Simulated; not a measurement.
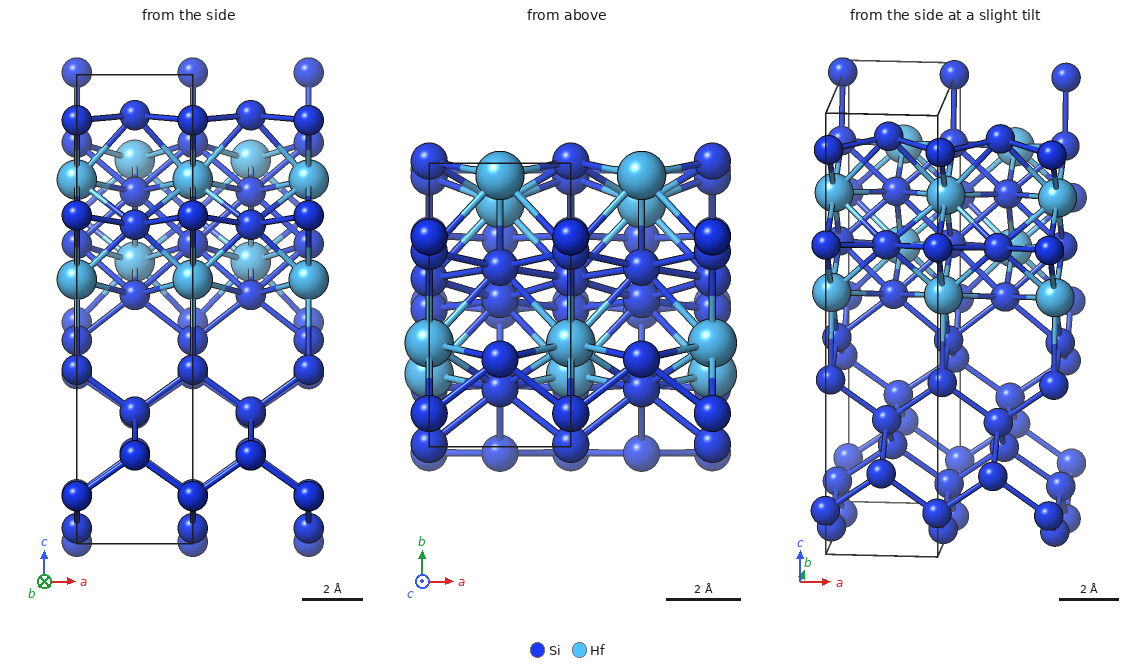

A ball-and-stick picture of a periodic stack of two materials, seen from the side, from above and from the side at a slight tilt; the box is the simulation cell in a reduced setting, and 2×1 cells are drawn in the plane (a layer on the cell's face shows at both ends).

> State the materials and surface orientations.

Si (1 0 0) (Fd-3m, 12 atoms) and HfSi2 (1 1 0) (Cmcm, 12 atoms).

> Give the in-plane cell and the period of the stack.

The in-plane vectors are 3.87 and 7.74 Å long, those of Si, to which HfSi2 is strained; the stack repeats after 15.6 Å.

The atoms and the stacking vector were relaxed with DFT PBE, scalar-relativistic, plane waves, PAW, the in-plane cell held. The two parents, named as they started, are listed structures, not always the stable forms, and thin layers can change their stacking on relaxation.

Run time: the PBE cell relaxation behind this (24 atoms in its input) took 15 min of wall time on 4 threads of Arm Neoverse V2, with a peak memory of 2.3 GiB. The host was shared with other jobs. The program was a development build.
